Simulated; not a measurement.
# C (slab): what the fields show

```xyz
2
Lattice="2.4854 0.0000 0.0000 -1.2427 2.1524 0.0000 0.0000 0.0000 26.0000" Properties=species:S:1:pos:R:3 pbc="T T T"
C     0.0000    0.0000   13.0000
C     1.2427    0.7175   13.0000
```

Changed on purpose from its base cell (equal strain along x and y +0.008, atoms relaxed).

These are results of DFT PBE+D3(BJ), scalar-relativistic, plane waves, PAW, not measurements.

In a PAW calculation such maps are meaningful between the atoms, not at the nuclei.

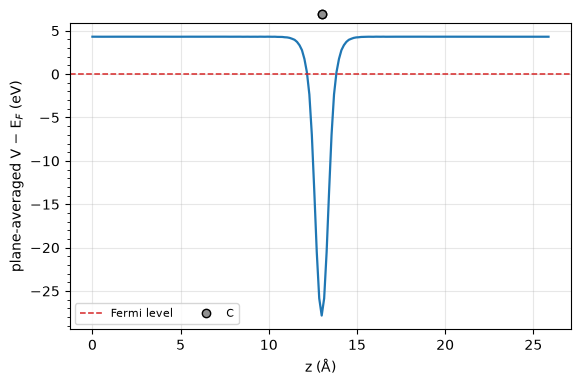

Figure 1. Plane average of the electrostatic potential (local pseudopotential plus Hartree) felt by an electron across the slab. Circles mark the heights of the atoms.

**How far below the vacuum level is the Fermi level?**

The potential is flat in the vacuum, 4.3 eV above the Fermi level; this is the work function, the same on both faces.

**What are the slab's thickness and the vacuum gap?**

The outermost nuclei are 0.0 Å apart, in 1 atomic plane; the vacuum between periodic images is 26.0 Å wide.

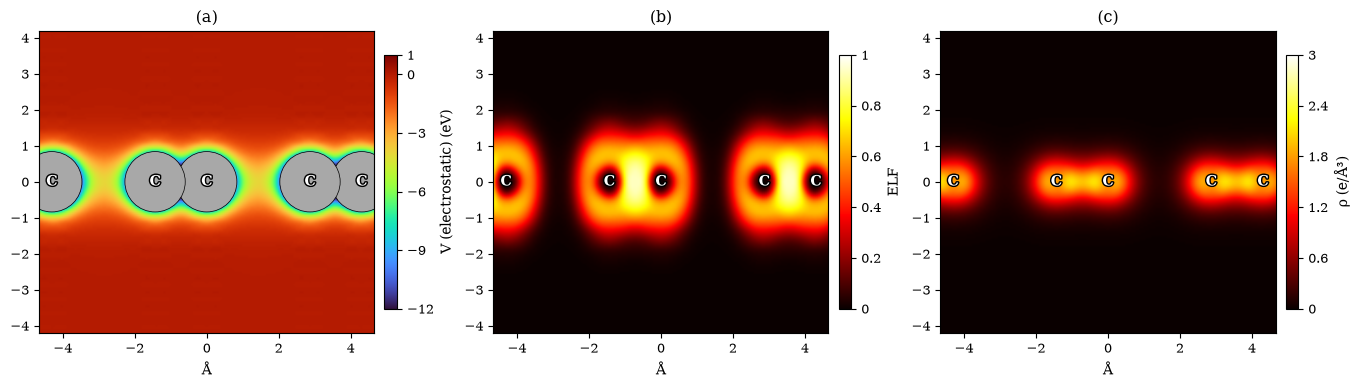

Figure 2. (a) electrostatic potential (local pseudopotential plus Hartree) felt by an electron; (b) ELF; (c) valence charge density (pseudo) on the (110) plane of the calculation cell, a cut from vacuum to vacuum. Grey discs cover the atomic cores in the potential map.

**Describe what can be read from this map.**

Atoms in the plane: C.
C–C (1.43 Å): ρ at the midpoint is about 2 e/Å³; the ELF peaks at about 0.95 between the atoms.
The density dies away to nearly zero in the vacuum.
Outside the cores the potential energy rises away from the atoms and is highest in the vacuum; its zero is arbitrary.

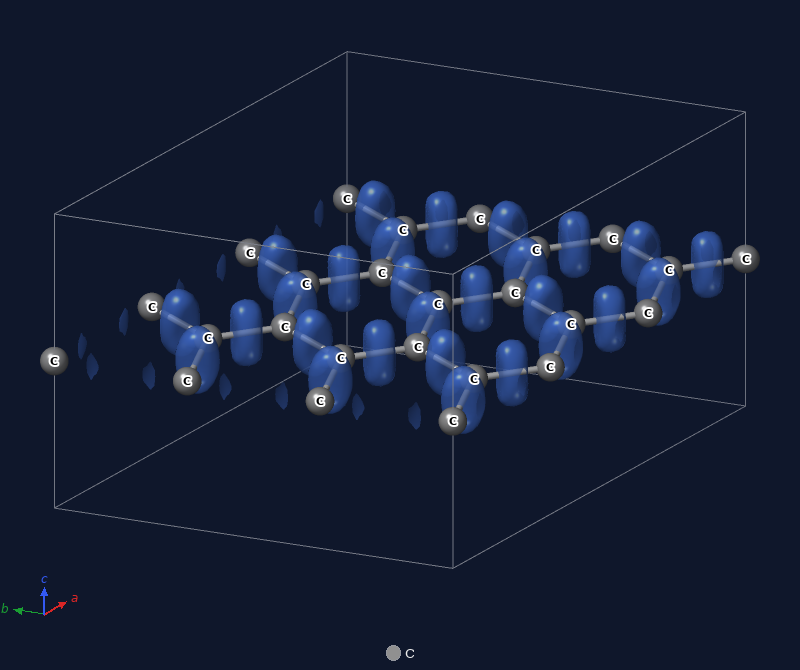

Figure 3. Isosurface of the ELF at 0.8 (blue), seen at an oblique angle. Core shells and regions of very low density are left out. Sticks mark near contacts.

**Where are the electrons localised?**

At this value the surface marks out three regions between bonded C–C atoms, counted in one cell of 2 atoms. Counts are for one cell; the picture repeats the cell along the surface.

**Does the calculation make it a metal, or give it a gap?**

It is gapless in this calculation (a metal or semimetal).

Run time: the PBE+D3(BJ) relaxation behind this (2 atoms in its input) took 5.5 s on one thread of Arm Neoverse V2. Command: `dft run input.yaml --threads 1 --pin off --max-ram 2560MiB --backend cpu --events-out ev --progress --plain --runs-dir out`. The host was shared, and the program was a development build.
